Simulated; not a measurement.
# The valence band of HfO2 as photoemission sees it, part 2 of 3

Aim: the valence spectrum of HfO2 from He I to hard X-rays, and which orbitals make each feature.

DFT, PBEsol, plane-wave PAW, default files, scalar-relativistic (the session's first sound run).

So far. Step 2 (Self-consistent run, DOS and bands): At this level the gap is 4.05 eV on the path.

## 3. With spin–orbit coupling

This step: DFT, PBEsol, plane-wave PAW, default files, with spin-orbit coupling.

Spin–orbit coupling splits and shifts levels of heavy atoms, so the bands are solved again with spinors.

Contents of input.yaml:

```yaml
crystal:
  lattice:
    - [5.118, 0.0, 0.0]
    - [0.0, 5.1857, 0.0]
    - [-0.8586630598, 0.0, 5.2138671406]
  atoms:
    - { symbol: Hf, position: [0.2755, 0.4603, 0.708] }
    - { symbol: Hf, position: [0.7245, 0.9603, 0.792] }
    - { symbol: Hf, position: [0.7245, 0.5397, 0.292] }
    - { symbol: Hf, position: [0.2755, 0.0397, 0.208] }
    - { symbol: O, position: [0.0742, 0.1684, 0.8467] }
    - { symbol: O, position: [0.9258, 0.6684, 0.6533] }
    - { symbol: O, position: [0.9258, 0.8316, 0.1533] }
    - { symbol: O, position: [0.0742, 0.3316, 0.3467] }
    - { symbol: O, position: [0.4487, 0.7419, 0.9801] }
    - { symbol: O, position: [0.5513, 0.2419, 0.5199] }
    - { symbol: O, position: [0.5513, 0.2581, 0.0199] }
    - { symbol: O, position: [0.4487, 0.7581, 0.4801] }
kpoints:
  mp_grid: { grid: [6, 4, 4] }
  band_path:
    path:
      - [0.0, 0.0, 0.0]
      - [0.0, 0.5, 0.0]
      - [0.0, 0.5, 0.5]
      - [0.0, 0.0, 0.5]
      - [0.0, 0.0, 0.0]
      - [-0.5, 0.0, 0.5]
      - [-0.5, 0.5, 0.5]
      - [0.0, 0.5, 0.0]
      - [-0.5, 0.5, 0.0]
      - [-0.5, 0.0, 0.0]
    npoints: 10
scf:
  occupations: { method: fermi_dirac, width: 0.02 }
  n_extra_bands: 56
hamiltonian:
  xc: pbesol
  pseudopotentials: { kind: paw_fr }
output:
  forces: true
  stress: true
  dos:
    projected: true
    de: 0.05
    e_range: [-30, 12]
    nscf_kmesh: { grid: [8, 8, 8] }
    method: { smearing: { sigma: 0.08, scheme: gaussian } }
  fatbands: true
magnetization:
  noncollinear: true
  spin_orbit: true
```

The run is started by

```bash
> dft run input.yaml --threads 4 --pin off --max-ram 8192MiB --backend cpu --events-out ev --progress --plain --runs-dir out
```

Numbers of over 12 decimals in the logs are rounded to 6 here.

Output:

```text
scf.n_extra_bands = 56 over 152 filled bands (N_el = 152.0): the run solves 208 bands
Engine: dft, aarch64-unknown-linux-gnu
Pseudopotentials: kind: paw_fr
Pseudopotential: Hf, paw_fr, valence charge 26, recommended cutoff 420 eV (normal), Hf.paw#standard-fr
Pseudopotential: O, paw_fr, valence charge 6, recommended cutoff 420 eV (normal), O.paw#standard-fr
Functional definition: PBEsol
  exchange = pbesol_x
  correlation = pbesol_c
non-collinear run that drives no moment, with spin-orbit: no starting moment large enough to seed its density (crystal.atoms[].spin), no starting occupations that ask for one, no magnetisation constraint and no magnetic field, so the semilocal B_xc is pinned to zero
Crystal: 12 atoms, lattice volume = 138.378 Å³
Basis set: ecut = 420 eV, 2699 PW (Γ), exchange–correlation on 72×72×72 points (8 copies of the dense FFT grid, shifted against one another)
Bands: 208, of which v1, the nominal top of the filled ones, is band 152 counted from 1 (151 counted from 0)
Symmetry: 4 space group operations + 4 with time reversal
Magnetic group: BNS 14.76 (UNI 83), of the structure as read, at distance tolerance 5.2e-5 Å
k-points: 42 of 96
Projection manifold: j_resolved (fully-relativistic pseudo-atomic orbitals)
Non-local potential: Hf, projectors of the file, l = 0: 3, l = 1: 4, l = 2: 4, l = 3: 6
Non-local potential: O, projectors of the file, l = 0: 2, l = 1: 4, l = 2: 2
PAW form: soft (Blöchl's): semilocal exchange-correlation on the pseudo side does not see the compensation charge
PAW frozen core: Hf, regenerated for the run's functional, and the local potential with it (the file was generated under x = pbe(κ = 0.804, μ = 0.219515), c = pbe(β = 0.066725))
PAW frozen core: O, regenerated for the run's functional, and the local potential with it (the file was generated under x = pbe(κ = 0.804, μ = 0.219515), c = pbe(β = 0.066725))
PAW one-centre angular grid: Hf, 590 points (default); XC on 64 Gauss nodes
PAW one-centre angular grid: O, 110 points (default); XC on 64 Gauss nodes
Initial density: superposition of atomic densities (chi_scale 0.1, normalization cell, long waves kept (reshape's long-wave potential 0.02 eV rms))
Initial wavefunctions: pseudopotential atomic-orbital guess
Functional: x = pbesol(κ = 0.804, μ = 0.123457), c = pbesol(β = 0.046)
SCF iter   1: F=—  HF=-66976.834909 eV  |F-HF|=—  |Δ(HF+E_count)|=         —  Δρ=9.09e-2  dr2=9.75e0  dr2_m=0.00e0 (ungated)  ethr=3.10e-3  |M|=0.00e0 ∫|m|=0.00e0 μB  |m|>n=0.0e0 m-floor=0.0e0 τ_xc=0.0e0  β_m=0.30  ⟨swp⟩=6.0  Hψ=19163  notcnv=0  defer=68
preconditioner: auto → Resta (q_TF=auto, 2.771 Å⁻¹)  ε∞=4.2  [insulator: Δε(μ)=2.900 eV  Ē_g=21.179 eV  σ=0.020 eV  W_gap=1.00  n_scr=52 (ndim 8)  ℏωp=37.9 eV  f_vac=0.007  D(μ)=0.00/eV (n_scr^D=0)  ε∞_Penn≈4.2]
spin=Noncollinear: Resta preconditioning applied to the charge; magnetization (m_x, m_y, m_z) channels mix plain (no charge-response kernel on spin).
SCF iter   2: F=—  HF=-66974.974181 eV  |F-HF|=—  |Δ(HF+E_count)|=    1.86e0  Δρ=5.32e-2  dr2=3.47e0  dr2_m=0.00e0 (ungated)  ethr=3.10e-3  |M|=0.00e0 ∫|m|=0.00e0 μB  |m|>n=0.0e0 m-floor=0.0e0 τ_xc=0.0e0  β_m=0.46  ⟨swp⟩=3.0  Hψ=8160  notcnv=0  defer=2096
SCF iter   3: F=—  HF=-66974.075558 eV  |F-HF|=—  |Δ(HF+E_count)|=   8.99e-1  Δρ=2.35e-2  dr2=7.65e-1  dr2_m=0.00e0 (ungated)  ethr=2.29e-3  |M|=0.00e0 ∫|m|=0.00e0 μB  |m|>n=0.0e0 m-floor=0.0e0 τ_xc=0.0e0  β_m=0.55  ⟨swp⟩=2.0  Hψ=4365  notcnv=0  defer=2096
SCF iter   4: F=—  HF=-66973.913740 eV  |F-HF|=—  |Δ(HF+E_count)|=   1.62e-1  Δρ=7.00e-3  dr2=5.14e-2  dr2_m=0.00e0 (ungated)  ethr=5.03e-4  |M|=0.00e0 ∫|m|=0.00e0 μB  |m|>n=0.0e0 m-floor=0.0e0 τ_xc=0.0e0  β_m=0.78  ⟨swp⟩=2.6  Hψ=6671  notcnv=0  defer=2096
SCF iter   5: F=—  HF=-66973.937039 eV  |F-HF|=—  |Δ(HF+E_count)|=   2.33e-2  Δρ=3.05e-3  dr2=1.45e-2  dr2_m=0.00e0 (ungated)  ethr=3.38e-5  |M|=0.00e0 ∫|m|=0.00e0 μB  |m|>n=0.0e0 m-floor=0.0e0 τ_xc=0.0e0  β_m=0.70  ⟨swp⟩=2.1  Hψ=6583  notcnv=0  defer=2102
SCF iter   6: F=—  HF=-66973.930599 eV  |F-HF|=—  |Δ(HF+E_count)|=   6.44e-3  Δρ=7.61e-4  dr2=6.11e-4  dr2_m=0.00e0 (ungated)  ethr=9.55e-6  |M|=0.00e0 ∫|m|=0.00e0 μB  |m|>n=0.0e0 m-floor=0.0e0 τ_xc=0.0e0  β_m=0.84  ⟨swp⟩=2.0  Hψ=6634  notcnv=0  defer=2102
SCF iter   7: F=—  HF=-66973.931616 eV  |F-HF|=—  |Δ(HF+E_count)|=   1.02e-3  Δρ=3.72e-4  dr2=1.99e-4  dr2_m=0.00e0 (ungated)  ethr=4.02e-7  |M|=0.00e0 ∫|m|=0.00e0 μB  |m|>n=0.0e0 m-floor=0.0e0 τ_xc=0.0e0  β_m=0.92  ⟨swp⟩=2.0  Hψ=6753  notcnv=0  defer=2102
SCF iter   8: F=—  HF=-66973.931789 eV  |F-HF|=—  |Δ(HF+E_count)|=   1.73e-4  Δρ=3.90e-4  dr2=1.70e-4  dr2_m=0.00e0 (ungated)  ethr=1.31e-7  |M|=0.00e0 ∫|m|=0.00e0 μB  |m|>n=0.0e0 m-floor=0.0e0 τ_xc=0.0e0  β_m=0.71  ⟨swp⟩=2.0  Hψ=6509  notcnv=0  defer=2102
SCF iter   9: F=—  HF=-66973.931747 eV  |F-HF|=—  |Δ(HF+E_count)|=   4.17e-5  Δρ=4.87e-5  dr2=2.94e-6  dr2_m=0.00e0 (ungated)  ethr=1.12e-7  |M|=0.00e0 ∫|m|=0.00e0 μB  |m|>n=0.0e0 m-floor=0.0e0 τ_xc=0.0e0  β_m=0.86  ⟨swp⟩=2.0  Hψ=5837  notcnv=0  defer=2102
SCF iter  10: F=—  HF=-66973.931887 eV  |F-HF|=—  |Δ(HF+E_count)|=   1.40e-4  Δρ=1.99e-5  dr2=5.51e-7  dr2_m=0.00e0 (ungated)  ethr=1.93e-9  |M|=0.00e0 ∫|m|=0.00e0 μB  |m|>n=0.0e0 m-floor=0.0e0 τ_xc=0.0e0  β_m=0.84  ⟨swp⟩=2.0  Hψ=6913  notcnv=0  defer=2102
SCF iter  11: F=-66973.931887 eV  HF=-66973.931887 eV  |F-HF|=5.59e-9  |Δ(HF+E_count)|=   3.43e-8  Δρ=5.51e-6  dr2=3.42e-8  dr2_m=0.00e0 (ungated)  ethr=6.58e-11  |M|=0.00e0 ∫|m|=0.00e0 μB  |m|>n=0.0e0 m-floor=0.0e0 τ_xc=0.0e0  ⟨swp⟩=9.5  Hψ=24954  notcnv=0
SCF 1 converged in 11 iterations: F = -66973.931887 eV  dr2 = 3.42e-8
[...]
NSCF: frozen V_eff on 91 k-points
NSCF: frozen V_eff on 170 k-points
```

The job ended after 17 min (4 threads of Arm Neoverse V2, shared host; peak memory 5 GiB).

The run was cut off at the time limit after its SCF cycle had converged; no result of it is taken.

## 4. With LDA

This step: DFT, LDA, plane-wave PAW, default files, scalar-relativistic.

The run is repeated with LDA on the same cell, to see how much the levels hang on the functional.

Changes to input.yaml since step 3:

```diff
@@ -35,6 +35,6 @@
   occupations: { method: fermi_dirac, width: 0.02 }
-  n_extra_bands: 56
+  n_extra_bands: 28
 hamiltonian:
-  xc: pbesol
-  pseudopotentials: { kind: paw_fr }
+  xc: lda
+  pseudopotentials: { kind: paw }
 output:
@@ -47,6 +47,2 @@
     nscf_kmesh: { grid: [8, 8, 8] }
-    method: { smearing: { sigma: 0.08, scheme: gaussian } }
   fatbands: true
-magnetization:
-  noncollinear: true
-  spin_orbit: true
```

Output:

```text
[...]
Crystal: 12 atoms, lattice volume = 138.378 Å³
Basis set: ecut = 420 eV, 2699 PW (Γ)
Bands: 104, of which v1, the nominal top of the filled ones, is band 76 counted from 1 (75 counted from 0)
Symmetry: 4 space group operations
[...]
k-points: 42 of 96
[...]
SCF iter   1: F=—  HF=-66372.662501 eV  |F-HF|=—  |Δ(HF+E_count)|=         —  Δρ=2.06e-2  dr2=5.35e-1  ethr=1.77e-3  ⟨swp⟩=5.6  Hψ=13786  notcnv=0  defer=563
[...]
SCF iter   9: F=-66372.526881 eV  HF=-66372.526881 eV  |F-HF|=3.33e-9  |Δ(HF+E_count)|=   2.69e-8  Δρ=2.33e-6  dr2=7.81e-9  ethr=6.58e-11  ⟨swp⟩=4.0  Hψ=11437  notcnv=0
SCF 1 converged in 9 iterations: F = -66372.526881 eV  dr2 = 7.81e-9
[...]
NSCF: frozen V_eff on 91 k-points
[...]
SCF converged after 9 iterations
Free energy (F): -66372.526881 eV
[...]
Internal energy: -66372.526881 eV  (E = F + TS)
E sigma→0 (E₀):  -66372.526881 eV
Fermi energy:    15.705230 eV
[...]
--- Forces (eV/Å), atoms counted from 1 ---
  atom   1  Hf     0.15415384    -0.09296795     0.01280264
  atom   2  Hf    -0.15415384    -0.09296795    -0.01280264
  atom   3  Hf    -0.15415384     0.09296795    -0.01280264
  atom   4  Hf     0.15415384     0.09296795     0.01280264
  atom   5  O     -0.37670220    -0.18918819    -0.03657698
  atom   6  O      0.37670220    -0.18918819     0.03657698
  atom   7  O      0.37670220     0.18918819     0.03657698
  atom   8  O     -0.37670220     0.18918819    -0.03657698
  atom   9  O     -0.00017790     0.03437200    -0.08667934
  atom  10  O      0.00017790     0.03437200     0.08667934
  atom  11  O      0.00017790    -0.03437200     0.08667934
  atom  12  O     -0.00017790    -0.03437200    -0.08667934
  max |Σ_I F_I| component: 5.55e-17 eV/Å
--- Stress (GPa, compression-positive) ---
       -7.853411       0.000000      -0.373914
        0.000000      -8.608561       0.000000
       -0.373914       0.000000      -7.080867
  P = ⅓ Tr σ = -7.8476 GPa (-78.476 kbar)
--- Band table (eV; the first three rows and the last of 42) ---
  k-point 0: bands = [... 72 lower, 13.2132, 13.2326, 13.5743, 13.7186, 18.0994, 18.6906, 18.8676, 19.0850, ... 24 higher]
  k-point 1: bands = [... 72 lower, 12.9283, 13.1585, 13.3933, 13.5030, 18.1973, 18.5610, 18.6913, 19.1286, ... 24 higher]
  k-point 2: bands = [... 72 lower, 12.9248, 12.9248, 13.2407, 13.2407, 18.3705, 18.3705, 18.8178, 18.8178, ... 24 higher]
  k-point 41: bands = [... 72 lower, 12.6959, 12.6959, 12.9929, 12.9929, 18.1708, 18.1708, 18.8819, 18.8819, ... 24 higher]
```

Wall time 67 s (4 threads); peak memory 1.4 GiB.

Numbers from this step:

```
free energy                  : -66372.5269 eV
Fermi energy                 : 15.71 eV
pressure                     : -7.848 GPa
gap on the k-mesh            : 3.963 eV
gap on the path              : 3.963 eV
least direct gap on the path : 4.059 eV
```

Electronic bands along the path, in eV, zero at the valence-band maximum; v1 is the highest filled band, c1 the lowest empty one:

| point | v4 | v3 | v2 | v1 | c1 | c2 | c3 | c4 |
| --- | --- | --- | --- | --- | --- | --- | --- | --- |
| Γ | -0.51 | -0.49 | -0.14 | 0.00 | 4.38 | 4.97 | 5.15 | 5.37 |
| Z | -0.80 | -0.80 | -0.41 | -0.41 | 4.97 | 4.97 | 5.46 | 5.46 |
| D | -0.91 | -0.91 | -0.60 | -0.60 | 4.84 | 4.84 | 4.98 | 4.98 |
| B | -0.79 | -0.79 | -0.48 | -0.48 | 4.65 | 4.65 | 5.10 | 5.10 |
| Γ | -0.51 | -0.49 | -0.14 | 0.00 | 4.38 | 4.97 | 5.15 | 5.37 |
| A | -0.95 | -0.95 | -0.50 | -0.50 | 4.29 | 4.29 | 5.43 | 5.43 |
| E | -1.02 | -1.02 | -0.73 | -0.73 | 4.45 | 4.45 | 5.16 | 5.16 |
| Z | -0.80 | -0.80 | -0.41 | -0.41 | 4.97 | 4.97 | 5.46 | 5.46 |
| C2 | -0.86 | -0.86 | -0.57 | -0.57 | 4.70 | 4.70 | 5.15 | 5.15 |
| Y2 | -0.66 | -0.55 | -0.48 | -0.10 | 3.96 | 5.02 | 5.12 | 5.15 |

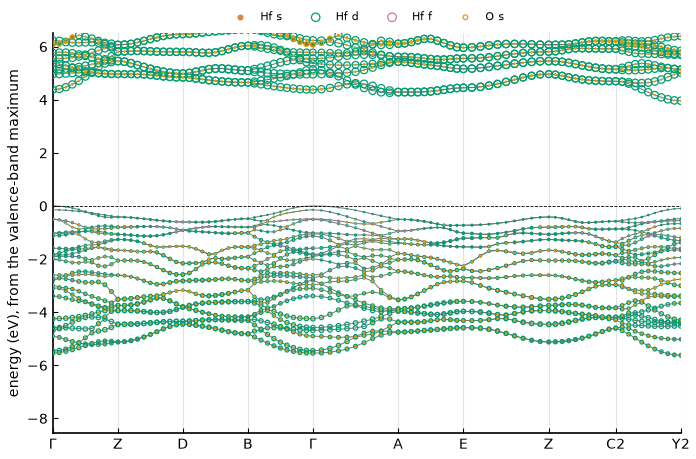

Electronic bands along the path; dots are coloured as in the legend, and their area grows with the weight.

Side by side:

| quantity | this run | base run | difference |
| --- | --- | --- | --- |
| gap on the path (eV) | 3.9626 | 4.0451 | -0.0825 |
| least direct gap on the path (eV) | 4.0589 | 4.141 | -0.0821 |
| gap on the k-mesh (eV) | 3.9626 | 4.0451 | -0.0824 |

The two runs differ clearly in the gap on the path: 3.96 eV against 4.05 eV.

At this level the gap is 3.96 eV on the path.

## 5. With RPBE

This step: DFT, RPBE, plane-wave PAW, default files, scalar-relativistic.

The run is repeated with RPBE on the same cell, to see how much the levels hang on the functional.

Changes to input.yaml since step 4:

```diff
@@ -37,3 +37,3 @@
 hamiltonian:
-  xc: lda
+  xc: rpbe
   pseudopotentials: { kind: paw }
```

Output:

```text
[...]
Crystal: 12 atoms, lattice volume = 138.378 Å³
Basis set: ecut = 420 eV, 2699 PW (Γ), exchange–correlation on 72×72×72 points (8 copies of the dense FFT grid, shifted against one another)
Bands: 104, of which v1, the nominal top of the filled ones, is band 76 counted from 1 (75 counted from 0)
Symmetry: 4 space group operations
[...]
k-points: 42 of 96
[...]
SCF iter   1: F=—  HF=-67509.725171 eV  |F-HF|=—  |Δ(HF+E_count)|=         —  Δρ=4.76e-3  dr2=2.37e-2  ethr=1.77e-3  ⟨swp⟩=5.6  Hψ=13779  notcnv=0  defer=581
[...]
SCF iter   9: F=-67509.726163 eV  HF=-67509.726163 eV  |F-HF|=2.26e-8  |Δ(HF+E_count)|=   4.86e-7  Δρ=2.53e-6  dr2=1.02e-8  ethr=6.58e-11  ⟨swp⟩=10.1  Hψ=20966  notcnv=0
SCF 1 converged in 9 iterations: F = -67509.726163 eV  dr2 = 1.02e-8
[...]
SCF converged after 9 iterations
Free energy (F): -67509.726163 eV
[...]
Internal energy: -67509.726163 eV  (E = F + TS)
E sigma→0 (E₀):  -67509.726163 eV
Fermi energy:    16.394420 eV
[...]
--- Forces (eV/Å), atoms counted from 1 ---
  atom   1  Hf     0.21773226     0.01899872     0.10866372
  atom   2  Hf    -0.21773226     0.01899872    -0.10866372
  atom   3  Hf    -0.21773226    -0.01899872    -0.10866372
  atom   4  Hf     0.21773226    -0.01899872     0.10866372
  atom   5  O     -0.42502965    -0.18165787    -0.19720453
  atom   6  O      0.42502965    -0.18165787     0.19720453
  atom   7  O      0.42502965     0.18165787     0.19720453
  atom   8  O     -0.42502965     0.18165787    -0.19720453
  atom   9  O     -0.19327235     0.02918996    -0.07259417
  atom  10  O      0.19327235     0.02918996     0.07259417
  atom  11  O      0.19327235    -0.02918996     0.07259417
  atom  12  O     -0.19327235    -0.02918996    -0.07259417
  max |Σ_I F_I| component: 5.55e-17 eV/Å
--- Stress (GPa, compression-positive) ---
       10.703457       0.000000       0.695674
        0.000000      10.162330       0.000000
        0.695674       0.000000      11.336586
  P = ⅓ Tr σ = 10.7341 GPa (107.341 kbar)
--- Band table (eV; the first three rows and the last of 42) ---
  k-point 0: bands = [... 72 lower, 13.7791, 13.7952, 14.1312, 14.2679, 18.9640, 19.4880, 19.6815, 19.8932, ... 24 higher]
  k-point 1: bands = [... 72 lower, 13.5092, 13.7201, 13.9538, 14.0596, 19.0442, 19.3761, 19.4839, 19.9170, ... 24 higher]
  k-point 2: bands = [... 72 lower, 13.4875, 13.4875, 13.8068, 13.8068, 19.1911, 19.1911, 19.6114, 19.6114, ... 24 higher]
  k-point 41: bands = [... 72 lower, 13.2743, 13.2743, 13.5636, 13.5636, 19.0034, 19.0034, 19.6957, 19.6957, ... 24 higher]
```

Wall time 67 s (4 threads); peak memory 1.4 GiB; 4.4 min of CPU time.

This step gave:

```
free energy                                    : -67509.7262 eV
Fermi energy                                   : 16.39 eV
pressure                                       : 10.73 GPa
gap on the k-mesh                              : 4.242 eV
share of occupied states in no projected shell : 0.0029 of the occupied states in the window
gap on the path                                : 4.242 eV
least direct gap on the path                   : 4.333 eV
```

The electronic bands at the labelled points (eV, zero at the valence-band maximum; v1 is the highest filled band, c1 the lowest empty one):

| point | v4 | v3 | v2 | v1 | c1 | c2 | c3 | c4 |
| --- | --- | --- | --- | --- | --- | --- | --- | --- |
| Γ | -0.49 | -0.47 | -0.14 | 0.00 | 4.70 | 5.22 | 5.41 | 5.62 |
| Z | -0.78 | -0.78 | -0.40 | -0.40 | 5.22 | 5.22 | 5.70 | 5.70 |
| D | -0.89 | -0.89 | -0.59 | -0.59 | 5.10 | 5.10 | 5.27 | 5.27 |
| B | -0.78 | -0.78 | -0.46 | -0.46 | 4.92 | 4.92 | 5.34 | 5.34 |
| Γ | -0.49 | -0.47 | -0.14 | 0.00 | 4.70 | 5.22 | 5.41 | 5.62 |
| A | -0.92 | -0.92 | -0.49 | -0.49 | 4.56 | 4.56 | 5.66 | 5.66 |
| E | -0.99 | -0.99 | -0.70 | -0.70 | 4.74 | 4.74 | 5.43 | 5.43 |
| Z | -0.78 | -0.78 | -0.40 | -0.40 | 5.22 | 5.22 | 5.70 | 5.70 |
| C2 | -0.85 | -0.85 | -0.56 | -0.56 | 4.95 | 4.95 | 5.41 | 5.41 |
| Y2 | -0.65 | -0.53 | -0.46 | -0.09 | 4.24 | 5.28 | 5.36 | 5.40 |

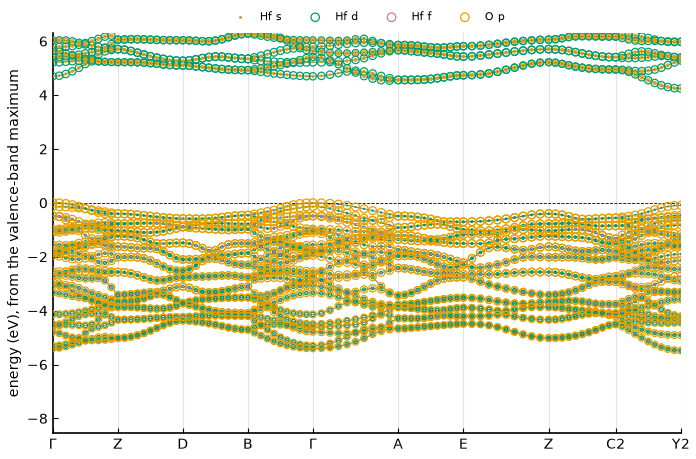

Electronic bands along the path; dots are coloured as in the legend, and their area grows with the weight.

Side by side:

| quantity | this run | base run | difference |
| --- | --- | --- | --- |
| gap on the path (eV) | 4.2417 | 4.0451 | 0.197 |
| least direct gap on the path (eV) | 4.3329 | 4.141 | 0.192 |
| gap on the k-mesh (eV) | 4.2417 | 4.0451 | 0.197 |

One result that differs is the gap on the k-mesh, 4.24 eV against 4.05 eV.

At this level the gap is 4.24 eV on the path.

[end of part 2 of 3]

[Logs are printed without paths, hosts, clocks, repeated set-up lines and the standing remarks that a program may print on its own settings, such as how far it seeks lower states.]

[Hosts, paths, dates, database ids (printed as entryN), source tags and the programs' standing remarks are cut or masked in the printed files.]

[Maps of the electrostatic potential energy from the program leave out the sawtooth potential of an applied field or a dipole correction, so their vacuum need not be flat; work functions include it.]

[Peak lists hold at most the 14 tallest peaks of each spectrum; further lines can be left out.]
